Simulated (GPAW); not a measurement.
# Cr2HgS4: which magnetic order is lowest, part 2 of 2

Wanted: the moments of Cr2HgS4 and the energy of each order that was tried.

GPAW 26.7.0; PBE with U = 3.5 eV on Cr d; plane waves with GPAW's PAW setups, scalar-relativistic.

So far, largest spin moment in the augmentation sphere (μB): step 2 (start 1: ferro ++++) 3.06.

**3. Order 2, typed as antiferro ++--**

Reversing part of the moments tests the sign of the couplings between them.

Contents of order2.py:

```python
import json
import numpy as np
from ase import Atoms
from ase.parallel import paropen, parprint
from gpaw import GPAW

atoms = Atoms(['Cr', 'Cr', 'Cr', 'Cr', 'Hg', 'Hg', 'S', 'S', 'S', 'S', 'S', 'S', 'S', 'S'],
    cell=[[0.0, 5.15024556, 5.15024556],
         [5.15024556, 0.0, 5.15024556],
         [5.15024556, 5.15024556, 0.0]],
    scaled_positions=[[0.125, 0.125, 0.125],
         [0.625, 0.125, 0.125],
         [0.125, 0.125, 0.625],
         [0.125, 0.625, 0.125],
         [0.5, 0.5, 0.5],
         [0.75, 0.75, 0.75],
         [0.89092551, 0.32722347, 0.89092551],
         [0.35907449, 0.35907449, 0.92277653],
         [0.35907449, 0.35907449, 0.35907449],
         [0.92277653, 0.35907449, 0.35907449],
         [0.89092551, 0.89092551, 0.89092551],
         [0.32722347, 0.89092551, 0.89092551],
         [0.35907449, 0.92277653, 0.35907449],
         [0.89092551, 0.89092551, 0.32722347]],
    pbc=True,
    magmoms=[3.0, 3.0, -3.0, -3.0, 0.0, 0.0, 0.0, 0.0, 0.0, 0.0, 0.0, 0.0, 0.0, 0.0])
atoms.calc = GPAW(mode={'name': 'pw', 'ecut': 550},
    xc='PBE',
    kpts={'size': (6, 6, 6), 'gamma': True},
    occupations={'name': 'fermi-dirac', 'width': 0.1},
    convergence={'density': 1e-05, 'energy': 1e-05},
    maxiter=200,
    setups={'Cr': ':d,3.5'},
    txt='order2.txt')
e = atoms.get_potential_energy(force_consistent=True)
res = {'free_energy': e, 'energy_sigma0': atoms.get_potential_energy(), 'fermi_energy': atoms.calc.get_fermi_level()}
res['moments'] = atoms.get_magnetic_moments().tolist()
res['total'] = atoms.get_magnetic_moment()
parprint('site moments (muB):', np.round(res['moments'], 3))
parprint(f"total moment: {res['total']:.3f} muB")
parprint(f'free energy: {e:.6f} eV')
atoms.calc.write('order2.gpw')
with paropen('results.json', 'w') as f:
    json.dump(res, f)
```

Started as:

```sh
$ OMP_NUM_THREADS=1 mpirun -n 4 gpaw python order2.py > order2.log
```

Numbers of over 12 decimals in the logs are rounded to 6 here.

Output:

```text
site moments (muB): [ 3.007  3.007 -3.007 -3.007 -0.    -0.    -0.036 -0.036  0.036  0.036
  0.036  0.036 -0.036 -0.036]
total moment: -0.000 muB
free energy: -75.644186 eV

--- order2.txt ---
Input parameters:
  mode=PW(ecut=550),
  convergence={'density': 1e-05, 'energy': 1e-05},
  kpts=MonkhorstPack(size=(6, 6, 6), gamma=True),
  maxiter=200,
  occupations=Occupations(name='fermi-dirac', width=0.1),
  setups={'Cr': ':d,3.5'},
  xc=XC(name='PBE')

Diagonalizing LCAO Hamiltonian
Converting LCAO to pw mode

                               S
                      S
                           Hg
                        S
                S
                             S
                     S
                   Hg
                       S

         Cr   S
             Cr

               Cr
       Cr

Atoms  # Å, Bohr magnetons
|    | symbol |        x |        y |        z |    initial magnetic moments |
|----|--------|----------|----------|----------|-----------------------------|
|  0 |     Cr | 1.287561 | 1.287561 | 1.287561 | ( 0.0000,  0.0000,  3.0000) |
|  1 |     Cr | 1.287561 | 3.862684 | 3.862684 | ( 0.0000,  0.0000,  3.0000) |
|  2 |     Cr | 3.862684 | 3.862684 | 1.287561 | ( 0.0000,  0.0000, -3.0000) |
|  3 |     Cr | 3.862684 | 1.287561 | 3.862684 | ( 0.0000,  0.0000, -3.0000) |
|  4 |     Hg | 5.150246 | 5.150246 | 5.150246 | ( 0.0000,  0.0000,  0.0000) |
|  5 |     Hg | 7.725368 | 7.725368 | 7.725368 | ( 0.0000,  0.0000,  0.0000) |
|  6 |      S | 6.273766 | 9.176970 | 6.273766 | ( 0.0000,  0.0000,  0.0000) |
|  7 |      S | 6.601848 | 6.601848 | 3.698644 | ( 0.0000,  0.0000,  0.0000) |
|  8 |      S | 3.698644 | 3.698644 | 3.698644 | ( 0.0000,  0.0000,  0.0000) |
|  9 |      S | 3.698644 | 6.601848 | 6.601848 | ( 0.0000,  0.0000,  0.0000) |
| 10 |      S | 9.176970 | 9.176970 | 9.176970 | ( 0.0000,  0.0000,  0.0000) |
| 11 |      S | 9.176970 | 6.273766 | 6.273766 | ( 0.0000,  0.0000,  0.0000) |
| 12 |      S | 6.601848 | 3.698644 | 6.601848 | ( 0.0000,  0.0000,  0.0000) |
| 13 |      S | 6.273766 | 6.273766 | 9.176970 | ( 0.0000,  0.0000,  0.0000) |

Unit cell  # Å
| periodic |        x |        y |        z |  lengths |    angles |
|----------|----------|----------|----------|----------|-----------|
|      yes | 0.000000 | 5.150246 | 5.150246 | 7.283547 | 60.000000 |
|      yes | 5.150246 | 0.000000 | 5.150246 | 7.283547 | 60.000000 |
|      yes | 5.150246 | 5.150246 | 0.000000 | 7.283547 | 60.000000 |

Number of symmetries: 4

BZ-sampling:
  Number of BZ points: 216
  Number of IBZ points: 46

  Monkhorst-Pack size: [6, 6, 6]
  Monkhorst-Pack shift: [0.083333, 0.083333, 0.083333]

Plane wave coefficients: 8030
Cutoff: 550.0 eV

Spin-components: 2 (collinear spins)
Bands:           69
Projectors:      76
Spin-degeneracy: 1
Datatype:        complex128

Parallelization:
  kpt:    4
  domain: 1
  band:   1

Density:
  Valence electrons: 108.0
  Components: 2
  Grid points: [40 40 40]
  Charge: 0.0  # |e|

Potential:
  Grid points: [40 40 40]

[... setups left out ...]
Reference energy: -1267502.026434  # eV

eigensolver:
  PPCG
  Converge bands: occupied
  niter=2

density mixing:
  MSR1-Mixer
  Pratt-step length: 0.05
  Maximum mixing coefficient: 0.75
  Old densities: 10
  SVD Regularization: 0.005
  Good broyden scale: 1.0
  Trust region scale: 1.0
  Backstep threshold: 4.0
  History deletion threshold: 6.0
  Fourier metric: weight=20.0, sigma=0.015

occupation numbers:
  Fermi-Dirac:
    width: 0.1000  # eV

poisson solver:
  ecut: 4400.0  # eV

xc functional:
  name: PBE with 2 nearest neighbor stencil

convergence criteria:
- Maximum integral of absolute [dens]ity change: 1e-05 electrons / valence electron
- Maximum [total energy] change in last 3 cyles: 1e-05 eV / valence electron
- Maximum integral of absolute [eigenst]ate change: 4e-08 eV^2 / valence electron
maximum number of iterations: 200

SCF iterations
|iter     |      energy | eigst |  dens |  magmom |
|---------|-------------|-------|-------|---------|
|iter:   1|  -74.488712 | +0.36 |       |  +0.0000|
|iter:   2|  -72.387023 | -0.91 | -0.81 |  -0.0000|
|iter:   3|  -72.387385 | -0.64 | -0.89 |  +0.0000|
|iter:   4|  -74.774643 | -1.23 | -1.11 |  +0.0000|
|iter:   5|  -75.569680 | -1.72 | -1.50 |  -0.0000|
|iter:   6|  -75.623767 | -2.53 | -2.09 |  -0.0000|
|iter:   7|  -75.636265 | -3.16 | -2.51 |  -0.0000|
|iter:   8|  -75.641008 | -3.61 | -2.62 |  +0.0000|
|iter:   9|  -75.643353 | -3.83 | -2.91 |  -0.0000|
|iter:  10|  -75.643639 | -4.36 | -3.29 |  +0.0000|
|iter:  11|  -75.643673c| -4.94 | -3.85 |  -0.0000|
|iter:  12|  -75.643683c| -5.43 | -4.03 |  +0.0000|
|iter:  13|  -75.643686c| -5.82 | -4.29 |  -0.0000|
|iter:  14|  -75.643689c| -6.21 | -4.42 |  -0.0000|
|iter:  15|  -75.643690c| -6.62 | -4.77 |  -0.0000|
|iter:  16|  -75.643691c| -6.99 | -5.21c|  -0.0000|
|iter:  17|  -75.643691c| -7.37 | -5.26c|  -0.0000|
|iter:  18|  -75.643691c| -7.53c| -5.76c|  -0.0000|

Converged in 18 steps
Energy contributions relative to reference atoms: (reference = -1267502.026434)

Energy contributions:
  Kinetic:          99.219304
  Coulomb:        -101.349882
  Zero:             -3.450101
  External:          0.000000
  Xc:              -70.062517
  Entropy:          -0.000991
  Spinorbit:         0.000000
  ----------------------------
  Free energy:     -75.644186
  Extrapolated:    -75.643691

dipole moment: (21.251799, 21.251804, 21.251804)  # |e|*Ang

Total magnetic moment: (0.000000, 0.000000, -0.000000)

Local magnetic moments
|        x |        y |         z |
|----------|----------|-----------|
| 0.000000 | 0.000000 |  3.006507 |  # Cr   0
| 0.000000 | 0.000000 |  3.006507 |  # Cr   1
| 0.000000 | 0.000000 | -3.006508 |  # Cr   2
| 0.000000 | 0.000000 | -3.006508 |  # Cr   3
| 0.000000 | 0.000000 | -0.000000 |  # Hg   4
| 0.000000 | 0.000000 | -0.000000 |  # Hg   5
| 0.000000 | 0.000000 | -0.035657 |  # S    6
| 0.000000 | 0.000000 | -0.035657 |  # S    7
| 0.000000 | 0.000000 |  0.035657 |  # S    8
| 0.000000 | 0.000000 |  0.035657 |  # S    9
| 0.000000 | 0.000000 |  0.035657 |  # S   10
| 0.000000 | 0.000000 |  0.035657 |  # S   11
| 0.000000 | 0.000000 | -0.035657 |  # S   12
| 0.000000 | 0.000000 | -0.035657 |  # S   13

Fermi level: 6.148
Eigenvalues  # (at kpt = [0.000, 0.000, 0.000])
| band index |      eig [eV] | occ [0-1] |      eig [eV] | occ [0-1] |
|------------|---------------|-----------|---------------|-----------|
|          0 |       -57.266 |     1.000 |       -57.266 |     1.000 |
|        ... |               |           |               |           |
|         46 |         3.950 |     1.000 |         3.950 |     1.000 |
|         47 |         3.956 |     1.000 |         3.956 |     1.000 |
|         48 |         4.130 |     1.000 |         4.130 |     1.000 |
|         49 |         4.165 |     1.000 |         4.165 |     1.000 |
|         50 |         4.450 |     1.000 |         4.450 |     1.000 |
|         51 |         5.561 |     0.997 |         5.561 |     0.997 |
|         52 |         5.565 |     0.997 |         5.565 |     0.997 |
|         53 |         5.571 |     0.997 |         5.571 |     0.997 |
|         54 |         6.788 |     0.002 |         6.788 |     0.002 |
|         55 |         7.348 |     0.000 |         7.348 |     0.000 |
|         56 |         7.573 |     0.000 |         7.573 |     0.000 |
|         57 |         7.730 |     0.000 |         7.730 |     0.000 |
|         58 |         7.741 |     0.000 |         7.741 |     0.000 |
|         59 |         7.948 |     0.000 |         7.948 |     0.000 |
|         60 |         8.772 |     0.000 |         8.772 |     0.000 |
|         61 |         9.077 |     0.000 |         9.077 |     0.000 |
|        ... |               |           |               |           |
|         68 |        10.278 |     0.000 |        10.278 |     0.000 |

Gap: 1.089 eV
Transition (v -> c):
  (s=1, k=0, n=53, [0.00, 0.00, 0.00]) -> (s=1, k=12, n=54, [0.00, 0.50, 0.50])
Direct/indirect transitions are different
Direct gap: 1.216 eV
Transition at: (s=1, k=0, n=53, [0.00, 0.00, 0.00])
```

It took 7.1 min on 4 MPI ranks of Arm Neoverse V2, shared host; peak memory 2.3 GiB.

Spin moment in the augmentation sphere by atom:

```tsv
atom	spin moment in the augmentation sphere (μB)
Cr1	3.01
Cr2	3.01
Cr3	-3.01
Cr4	-3.01
Hg5	0.00
Hg6	0.00
S7	-0.04
S8	-0.04
S9	0.04
S10	0.04
S11	0.04
S12	0.04
S13	-0.04
S14	-0.04
```

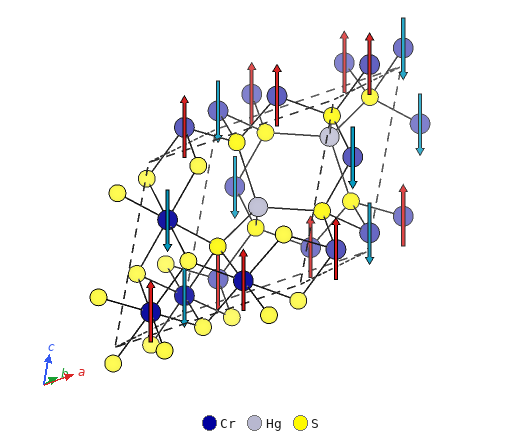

Spin moment in the augmentation sphere as arrows, the longest 3.01 μB. Up and down stand for the sign. Arrows give size and sign along the axis of quantisation, drawn up and down the page. The two directions have two colours. Some periodic images of atoms are drawn too.

Read from the output:

```
magnetization : 0 μB
final state   : antiferromagnetic
```

It lies 52.4 meV a seeded atom over the first start, and its largest moment is 3.01 μB against 3.06 μB.

**4. Start 3: ferri +++-**

An opposed order shows whether the pairs that it reverses prefer unlike signs.

order3.py is the script of step 3 with these lines changed:

```diff
@@ -25,3 +25,3 @@
     pbc=True,
-    magmoms=[3.0, 3.0, -3.0, -3.0, 0.0, 0.0, 0.0, 0.0, 0.0, 0.0, 0.0, 0.0, 0.0, 0.0])
+    magmoms=[3.0, 3.0, 3.0, -3.0, 0.0, 0.0, 0.0, 0.0, 0.0, 0.0, 0.0, 0.0, 0.0, 0.0])
 atoms.calc = GPAW(mode={'name': 'pw', 'ecut': 550},
@@ -33,3 +33,3 @@
     setups={'Cr': ':d,3.5'},
-    txt='order2.txt')
+    txt='order3.txt')
 e = atoms.get_potential_energy(force_consistent=True)
@@ -41,3 +41,3 @@
 parprint(f'free energy: {e:.6f} eV')
-atoms.calc.write('order2.gpw')
+atoms.calc.write('order3.gpw')
 with paropen('results.json', 'w') as f:
```

Started as:

```sh
$ OMP_NUM_THREADS=1 mpirun -n 4 gpaw python order3.py > order3.log
```

Output:

```text
site moments (muB): [ 3.035e+00  3.035e+00  3.035e+00 -2.977e+00 -1.000e-03 -1.000e-03
 -1.110e-01 -4.100e-02 -4.100e-02 -4.100e-02 -4.100e-02 -4.100e-02
 -1.110e-01 -4.100e-02]
total moment: 6.000 muB
free energy: -75.696616 eV

--- order3.txt ---
Input parameters:
  mode=PW(ecut=550),
  convergence={'density': 1e-05, 'energy': 1e-05},
  kpts=MonkhorstPack(size=(6, 6, 6), gamma=True),
  maxiter=200,
[...]
|         60 |         7.794 |     0.000 |         9.313 |     0.000 |
|         61 |         7.942 |     0.000 |         9.583 |     0.000 |
|        ... |               |           |               |           |
|         72 |        10.393 |     0.000 |        10.859 |     0.000 |

Gap: 0.844 eV
Transition (v -> c):
  (s=0, k=0, n=56, [0.00, 0.00, 0.00]) -> (s=1, k=0, n=51, [0.00, 0.00, 0.00])
No difference between direct/indirect transitions

[key lines of the parts left out:]
Free energy:     -75.696616
Converged in 18 steps
dipole moment: (21.265016, 21.266050, 21.265016)  # |e|*Ang
Fermi level: 6.126
```

Wall time 5.5 min (4 MPI ranks); peak memory 2.1 GiB; 22 min of CPU time.

Spin moment in the augmentation sphere by atom:

```tsv
atom	spin moment in the augmentation sphere (μB)
Cr1	3.03
Cr2	3.03
Cr3	3.03
Cr4	-2.98
Hg5	0.00
Hg6	0.00
S7	-0.11
S8	-0.04
S9	-0.04
S10	-0.04
S11	-0.04
S12	-0.04
S13	-0.11
S14	-0.04
```

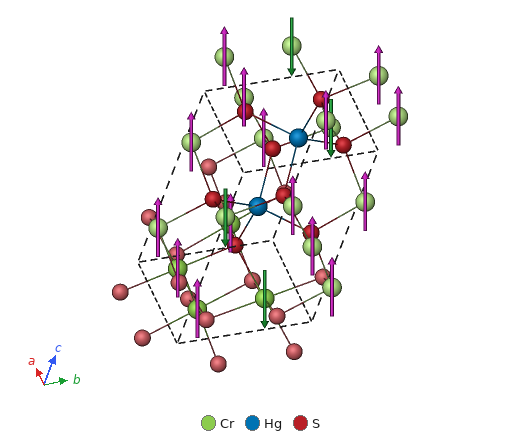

Spin moment in the augmentation sphere as arrows, the longest 3.03 μB. Up and down stand for the sign. Arrows give size and sign along the axis of quantisation, drawn up and down the page. The two directions have two colours. Some periodic images of atoms are drawn too.

This step gave:

```yaml
magnetization: 6.000 μB
final_state: ferrimagnetic
```

It lies 39.3 meV a seeded atom over the first start, and its largest moment is 3.03 μB against 3.06 μB.

**5. Run 4 (no spin polarisation)**

A run without seeds gives the energy of the state without moments.

nospin.py is the script of step 4 with these lines changed:

```diff
@@ -24,4 +24,3 @@
          [0.89092551, 0.89092551, 0.32722347]],
-    pbc=True,
-    magmoms=[3.0, 3.0, 3.0, -3.0, 0.0, 0.0, 0.0, 0.0, 0.0, 0.0, 0.0, 0.0, 0.0, 0.0])
+    pbc=True)
 atoms.calc = GPAW(mode={'name': 'pw', 'ecut': 550},
@@ -33,11 +32,7 @@
     setups={'Cr': ':d,3.5'},
-    txt='order3.txt')
+    txt='nospin.txt')
 e = atoms.get_potential_energy(force_consistent=True)
 res = {'free_energy': e, 'energy_sigma0': atoms.get_potential_energy(), 'fermi_energy': atoms.calc.get_fermi_level()}
-res['moments'] = atoms.get_magnetic_moments().tolist()
-res['total'] = atoms.get_magnetic_moment()
-parprint('site moments (muB):', np.round(res['moments'], 3))
-parprint(f"total moment: {res['total']:.3f} muB")
 parprint(f'free energy: {e:.6f} eV')
-atoms.calc.write('order3.gpw')
+atoms.calc.write('nospin.gpw')
 with paropen('results.json', 'w') as f:
```

Started as:

```sh
$ OMP_NUM_THREADS=1 mpirun -n 4 gpaw python nospin.py > nospin.log
```

Output:

```text
free energy: -62.433670 eV

--- nospin.txt ---
Input parameters:
  mode=PW(ecut=550),
  convergence={'density': 1e-05, 'energy': 1e-05},
  kpts=MonkhorstPack(size=(6, 6, 6), gamma=True),
  maxiter=200,
  occupations=Occupations(name='fermi-dirac', width=0.1),
  setups={'Cr': ':d,3.5'},
  xc=XC(name='PBE')

Diagonalizing LCAO Hamiltonian
Converting LCAO to pw mode

                               S
[...]
|        ... |               |           |
|         46 |         4.426 |     2.000 |
|         47 |         4.426 |     2.000 |
|         48 |         4.426 |     2.000 |
|         49 |         5.074 |     2.000 |
[...]
|         59 |         6.901 |     0.001 |
|         60 |         7.358 |     0.000 |
|         61 |         7.935 |     0.000 |
|        ... |               |           |
|         68 |         9.255 |     0.000 |

No gap
No difference between direct/indirect transitions

[key lines of the parts left out:]
Free energy:     -62.433670
Converged in 18 steps
dipole moment: (21.706618, 21.706618, 21.706618)  # |e|*Ang
Fermi level: 6.115
```

Wall time 83 s (4 MPI ranks); peak memory 1.4 GiB; 5.5 min of CPU time.

Read from the output:

```
final state : non-magnetic (no spin polarisation)
```

It lies 3355 meV a seeded atom over the first start.

**6. The states side by side**

These are free energies at a smearing of 0.1 eV, so its entropy term is in the differences. They are divided by the number of seeded atoms, so that cells of unlike size compare.

Orders:

```tsv
start	final state	typed order kept	energy over the lowest (meV a seeded atom)	largest site moment (μB)	net moment (μB a primitive cell)	mesh matched	CPU time (s)
ferro ++++	ferromagnetic	yes	0	3.062	12	yes	653.2
antiferro ++--	antiferromagnetic	yes	52.44	3.007	0	yes	1715
ferri +++-	ferrimagnetic	yes	39.33	3.035	6	yes	1318
no spin polarisation	non-magnetic	-	3355	0	0	yes	333
```

**7. Results**

| Quantity | Value |
| --- | --- |
| lowest state found | ferromagnetic (typed ferro ++++) |
| largest site moment | 3.06 μB |
| next state | ferrimagnetic, 39.3 meV a seeded atom higher |
| run without spin seeds, over the lowest | 3355 meV a seeded atom |

**Reading.** The lowest state found is ferromagnetic, reached from the start ferro ++++, with moments up to 3.06 μB. The next state costs 39 meV a seeded atom. Under a U a spinless open shell is left with part-filled orbitals, which the U penalises, so its energy is no clean measure of what the moments gain. Only 4 starts are shown; other collinear patterns, canted and longer-period orders are not.

[Logs and program files are shortened in this print: banners, set-up blocks, solver, clock and traceback lines can be left out without a mark of their own.]

[Logs are printed without paths, hosts, clocks, repeated set-up lines and the standing remarks that a program may print on its own settings, such as how far it seeks lower states.]

[Hosts, paths, dates, database ids (printed as entryN), source tags and the programs' standing remarks are cut or masked in the printed files.]

[Where a cell is said to come from a database of computed structures, the database is the Materials Project.]
